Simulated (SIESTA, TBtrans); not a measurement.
# Transport through 1,2-ethanedithiolate between adatoms on two Au(111) faces, 3 x 3 cell, first of a series

The experiment to be met: the medium class of break-junction conductances of alkanedithiols on gold decays with β = 0.94 ± 0.05 per methylene group (Charge transport in single Au|alkanedithiol|Au junctions (2008), arXiv 0802.2407). How does the conductance change along a series of junctions, the first being 1,2-ethanedithiolate between adatoms on two Au(111) faces, 3 x 3 cell? The current runs along the third cell vector; the first and last atoms are layers of the leads.

Main program and level: SIESTA 5.4.2 and TBtrans 5.4.2; PBE, numerical atomic orbitals (DZP, SZP on the leads), PseudoDojo norm-conserving files converted to PSML; Green functions with half-infinite leads, in the first sound run; inputs show where later runs differ.

## 1. The starting structure

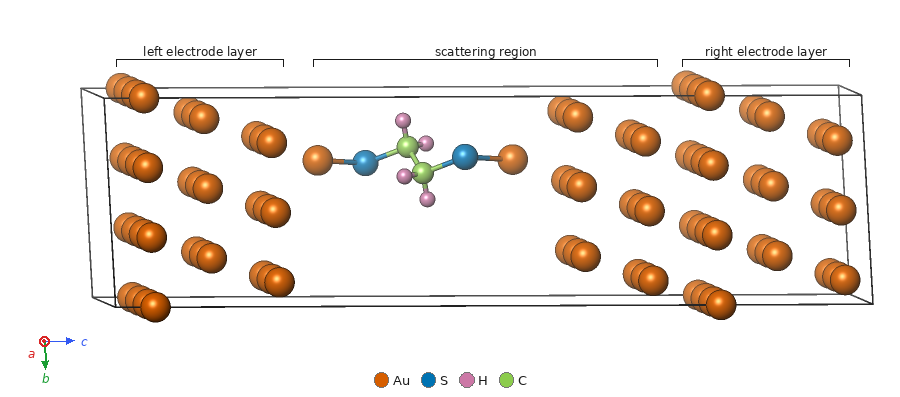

Start, viewed from the side, with the c axis across the page; gold orange, sulfur blue, hydrogen pink, carbon green. Some periodic images of atoms are drawn too.

The cell holds 82 atoms: 74 Au, 2 S, 4 H and 2 C. Cell: a = 8.846 Å, b = 8.846 Å, c = 28.529 Å, α = 90.0°, β = 90.0°, γ = 60.0°. Regions: left electrode layer, 27 atoms (27 Au); scattering region, 28 atoms (20 Au, 2 S, 4 H and 2 C); right electrode layer, 27 atoms (27 Au). The structure's axis is c.

Coordinates:

```xyz
82
Lattice="8.8459 0.0000 0.0000 4.4230 7.6608 0.0000 0.0000 0.0000 28.5287" Properties=species:S:1:pos:R:3 pbc="T T T"
Au    0.0000    0.0000    1.2038
Au    1.4743    2.5536    1.2038
Au    2.9486    5.1072    1.2038
Au    2.9486    0.0000    1.2038
Au    4.4230    2.5536    1.2038
Au    5.8973    5.1072    1.2038
Au    5.8973    0.0000    1.2038
Au    7.3716    2.5536    1.2038
Au    8.8459    5.1072    1.2038
Au    1.4743    0.8512    3.6113
Au    2.9486    3.4048    3.6113
Au    4.4230    5.9584    3.6113
Au    4.4230    0.8512    3.6113
Au    5.8973    3.4048    3.6113
Au    7.3716    5.9584    3.6113
Au    7.3716    0.8512    3.6113
Au    8.8459    3.4048    3.6113
Au   10.3202    5.9584    3.6113
Au    2.9486    1.7024    6.0189
Au    4.4230    4.2560    6.0189
Au    5.8973    6.8096    6.0189
Au    5.8973    1.7024    6.0189
Au    7.3716    4.2560    6.0189
Au    8.8459    6.8096    6.0189
Au    8.8459    1.7024    6.0189
Au   10.3202    4.2560    6.0189
Au   11.7945    6.8096    6.0189
Au    4.4230    2.5536    8.1857
S     3.0847    2.7174   10.1104
H     5.7567    3.1116   11.3218
H     4.2568    1.0839   11.4141
C     3.8675    2.0852   11.6267
C     4.9784    3.0220   12.0868
H     4.5891    4.0232   12.2995
H     3.0892    1.9956   12.3918
S     5.7612    2.3898   13.6032
Au    4.4230    2.5536   15.5279
Au    1.4743    0.8512   17.6947
Au    2.9486    3.4048   17.6947
Au    4.4230    5.9584   17.6947
Au    4.4230    0.8512   17.6947
Au    5.8973    3.4048   17.6947
Au    7.3716    5.9584   17.6947
Au    7.3716    0.8512   17.6947
Au    8.8459    3.4048   17.6947
Au   10.3202    5.9584   17.6947
Au    2.9486    1.7024   20.1023
Au    4.4230    4.2560   20.1023
Au    5.8973    6.8096   20.1023
Au    5.8973    1.7024   20.1023
Au    7.3716    4.2560   20.1023
Au    8.8459    6.8096   20.1023
Au    8.8459    1.7024   20.1023
Au   10.3202    4.2560   20.1023
Au   11.7945    6.8096   20.1023
Au    0.0000    0.0000   22.5098
Au    1.4743    2.5536   22.5098
Au    2.9486    5.1072   22.5098
Au    2.9486    0.0000   22.5098
Au    4.4230    2.5536   22.5098
Au    5.8973    5.1072   22.5098
Au    5.8973    0.0000   22.5098
Au    7.3716    2.5536   22.5098
Au    8.8459    5.1072   22.5098
Au    1.4743    0.8512   24.9174
Au    2.9486    3.4048   24.9174
Au    4.4230    5.9584   24.9174
Au    4.4230    0.8512   24.9174
Au    5.8973    3.4048   24.9174
Au    7.3716    5.9584   24.9174
Au    7.3716    0.8512   24.9174
Au    8.8459    3.4048   24.9174
Au   10.3202    5.9584   24.9174
Au    2.9486    1.7024   27.3249
Au    4.4230    4.2560   27.3249
Au    5.8973    6.8096   27.3249
Au    5.8973    1.7024   27.3249
Au    7.3716    4.2560   27.3249
Au    8.8459    6.8096   27.3249
Au    8.8459    1.7024   27.3249
Au   10.3202    4.2560   27.3249
Au   11.7945    6.8096   27.3249
```

## 2. The electrode

The half-infinite leads enter through self-energies, which come from the Hamiltonian of one bulk principal layer. This run also gives the lead's Fermi level, to which the junction is matched.

Input file ELEC.fdf:

```
SystemLabel ELEC
NumberOfAtoms 27
NumberOfSpecies 4
%block ChemicalSpeciesLabel
  1 79 Au
  2 16 S
  3 1 H
  4 6 C
%endblock ChemicalSpeciesLabel
LatticeConstant 1.0 Ang
%block LatticeVectors
  8.845906 0.000000 0.000000
  4.422953 7.660779 0.000000
  0.000000 0.000000 7.222652
%endblock LatticeVectors
AtomicCoordinatesFormat Ang
%block AtomicCoordinatesAndAtomicSpecies
  0.000000 0.000000 1.203775 1
  1.474318 2.553593 1.203775 1
  2.948635 5.107186 1.203775 1
  2.948635 0.000000 1.203775 1
  4.422953 2.553593 1.203775 1
  5.897271 5.107186 1.203775 1
  5.897271 0.000000 1.203775 1
  7.371588 2.553593 1.203775 1
  8.845906 5.107186 1.203775 1
  1.474318 0.851198 3.611326 1
  2.948635 3.404791 3.611326 1
  4.422953 5.958384 3.611326 1
  4.422953 0.851198 3.611326 1
  5.897271 3.404791 3.611326 1
  7.371588 5.958384 3.611326 1
  7.371588 0.851198 3.611326 1
  8.845906 3.404791 3.611326 1
  10.320223 5.958384 3.611326 1
  2.948635 1.702395 6.018877 1
  4.422953 4.255988 6.018877 1
  5.897271 6.809581 6.018877 1
  5.897271 1.702395 6.018877 1
  7.371588 4.255988 6.018877 1
  8.845906 6.809581 6.018877 1
  8.845906 1.702395 6.018877 1
  10.320223 4.255988 6.018877 1
  11.794541 6.809581 6.018877 1
%endblock AtomicCoordinatesAndAtomicSpecies
XC.Functional GGA
XC.Authors PBE
PAO.BasisSize DZP
PAO.EnergyShift 0.01 Ry
PAO.SplitNorm 0.15
Mesh.Cutoff 300 Ry
ElectronicTemperature 300 K
Spin non-polarized
MaxSCFIterations 200
SCF.MustConverge true
SCF.DM.Tolerance 0.0001
SCF.H.Tolerance 0.001 eV
SCF.Mixer.Method Pulay
SCF.Mixer.Weight 0.05
SCF.Mixer.History 10
WriteMullikenPop 1
%block PAO.BasisSizes
  Au SZP
%endblock PAO.BasisSizes
%block kgrid.MonkhorstPack
  4 0 0 0.0
  0 4 0 0.0
  0 0 14 0.0
%endblock kgrid.MonkhorstPack
Diag.ParallelOverK true
TS.HS.Save true
TS.DE.Save true
```

Started as:

```bash
$ OMP_NUM_THREADS=1 mpirun -n 8 siesta ELEC.fdf > s0.lead.out
```

The log of the run:

```text
[set-up: chosen lines alone; mixer, timer, moment and ruler lines and repeats of a warning are left out throughout]
                           *  WELCOME TO SIESTA  *
reinit: Reading from file ELEC.fdf
reinit: System Label: ELEC
Semicore shell(s) with  8 electrons included in the valence for Au
%block PAO.Basis                 # Define Basis set
# WARNING: This information might be incomplete!
Au                    5                    # Species label, number of l-shells
 n=5   0   1                         # n, l, Nzeta
   2.437
   1.000
 n=6   0   1                         # n, l, Nzeta
   6.130
   1.000
 n=5   1   1                         # n, l, Nzeta
   2.867
   1.000
 n=6   1   1                         # n, l, Nzeta
   6.130
   1.000
 n=5   2   1                         # n, l, Nzeta
   4.668
   1.000
S                     2                    # Species label, number of l-shells
 n=3   0   2                         # n, l, Nzeta
   4.449      3.085
   1.000      1.000
 n=3   1   2 P   1                   # n, l, Nzeta, Polarization, NzetaPol
   5.501      3.851
   1.000      1.000
H                     1                    # Species label, number of l-shells
 n=1   0   2 P   1                   # n, l, Nzeta, Polarization, NzetaPol
   5.233      3.529
   1.000      1.000
C                     2                    # Species label, number of l-shells
 n=2   0   2                         # n, l, Nzeta
   4.484      3.048
   1.000      1.000
 n=2   1   2 P   1                   # n, l, Nzeta, Polarization, NzetaPol
   5.436      3.692
   1.000      1.000
%endblock PAO.Basis
siesta: System type = bulk
initatomlists: Number of atoms, orbitals, and projectors:     27   351   675
redata: Spin configuration                          = none
redata: Mesh Cutoff                                 =   300.0000 Ry
redata: Max. number of SCF Iter                     =      200
Total number of electrons:   513.000000
siesta: k-grid: Number of k-points = 124
Attempting to read DM from file... Failed...
InitMesh: MESH = 80 x 80 x 80 = 512000
InitMesh: Mesh cutoff (required, used) =   300.000   301.395 Ry
[...]
iscf     Eharris(eV)        E_KS(eV)     FreeEng(eV)     dDmax    Ef(eV) dHmax(eV)
   scf:    1  -108772.915080  -108799.090424  -108799.135051  0.650392  0.747844  9.307955
   scf:    2  -108811.321723  -108805.261930  -108805.305933  0.013012  0.534540  8.534990
   scf:    3  -108856.224776  -108837.145332  -108837.162608  0.133346 -1.462137  0.081514
   scf:    4  -108837.079736  -108837.116611  -108837.133730  0.003379 -1.516342  0.166145
   scf:    5  -108837.171410  -108837.149587  -108837.167488  0.004017 -1.531061  0.020021
   scf:    6  -108837.139323  -108837.145418  -108837.163491  0.001643 -1.520263  0.072631
   scf:    7  -108837.152718  -108837.149563  -108837.167436  0.001183 -1.525768  0.013930
   scf:    8  -108837.149671  -108837.149618  -108837.167474  0.000076 -1.523349  0.016463
   scf:    9  -108837.149823  -108837.149726  -108837.167563  0.000122 -1.525041  0.008259
   scf:   10  -108837.149803  -108837.149768  -108837.167591  0.000100 -1.526235  0.001809
mix: Pulay -- inversion failed, > SVD [rank/size] 3 / 9
   scf:   11  -108837.149772  -108837.149770  -108837.167593  0.000029 -1.526548  0.000104
SCF Convergence by DM+H criterion
max |DM_out - DM_in|         :     0.0000289728
max |H_out - H_in|      (eV) :     0.0001043291
SCF cycle converged after 11 iterations
[...]
siesta: E_KS(eV) =          -108837.1498
[...]
Max    0.006503    constrained
[...]
siesta: Final energy (eV):
siesta:  Band Struct. =  -16987.882760
siesta:       Kinetic =   31080.324131
siesta:       Hartree =   19875.090838
siesta:         Edftu =       0.000000
siesta:       Eso     =       0.000000
siesta:    Ext. field =       0.000000
siesta:         Exch. =  -17991.183985
siesta:         Corr. =   -1112.932795
siesta:     Bulk bias =       0.000000
siesta:   Exch.-corr. =  -19104.116780
siesta:  Ion-electron =  -74118.890488
siesta:       Ion-ion =  -66569.557471
siesta:       Ekinion =       0.000000
siesta: D3 dispersion =       0.000000
siesta:         Total = -108837.149770
siesta:         Fermi =      -1.526548
[...]
WARNING: BASIS_ENTHALPY and BASIS_HARRIS_ENTHALPY files are deprecated. They will be removed in future releases.
[...]
Mulliken Atomic Populations:
Atom #   charge [q] valence [e]  Species
     1    -0.000031   19.000031  Au
     2     0.000016   18.999984  Au
     3     0.000016   18.999984  Au
     4     0.000016   18.999984  Au
     5    -0.000019   19.000019  Au
     6     0.000016   18.999984  Au
     7     0.000016   18.999984  Au
     8     0.000016   18.999984  Au
     9    -0.000039   19.000039  Au
    10    -0.000008   19.000008  Au
    11     0.000003   18.999997  Au
    12    -0.000008   19.000008  Au
    13     0.000004   18.999996  Au
    14     0.000003   18.999997  Au
    15     0.000002   18.999998  Au
    16    -0.000008   19.000008  Au
    17     0.000002   18.999998  Au
    18     0.000002   18.999998  Au
    19    -0.000005   19.000005  Au
    20    -0.000005   19.000005  Au
    21     0.000001   18.999999  Au
    22    -0.000005   19.000005  Au
    23     0.000005   18.999995  Au
    24     0.000005   18.999995  Au
    25     0.000001   18.999999  Au
    26     0.000005   18.999995  Au
    27     0.000001   18.999999  Au
--------------------
 Total    -0.000000
[...]
Job completed
Job completed
```

It took 75 s on 8 MPI ranks of Arm Neoverse N1, shared host; peak memory 1.7 GiB.

Numbers from this step:

| Property | Result |
| --- | --- |
| free energy | -108837.1676 eV |
| Fermi energy | -1.527 eV |
| orbitals | 351 |
| largest coupling past the next principal layer | 0 eV |

SIESTA lists orbital radii in bohr. The longest on the lead's atoms, 6.13 bohr, is 3.24 Å, so two such orbitals overlap up to 6.49 Å; the nearest atoms of layers two apart are 9.78 Å apart. The projectors of the pseudopotentials let the Hamiltonian reach a little farther than the overlap.

The open system couples each principal layer to its neighbours alone. The stored Hamiltonian has no element past the next layer.

(Continued in part 2 of 4.)

[Logs are printed without paths, hosts, clocks, repeated set-up lines and the standing remarks that a program may print on its own settings, such as how far it seeks lower states.]

[Hosts, paths, dates, database ids (printed as entryN), source tags and the programs' standing remarks are cut or masked in the printed files.]

[The hand estimate by Mott's formula is printed only where it lies within 25 % of the full integral.]
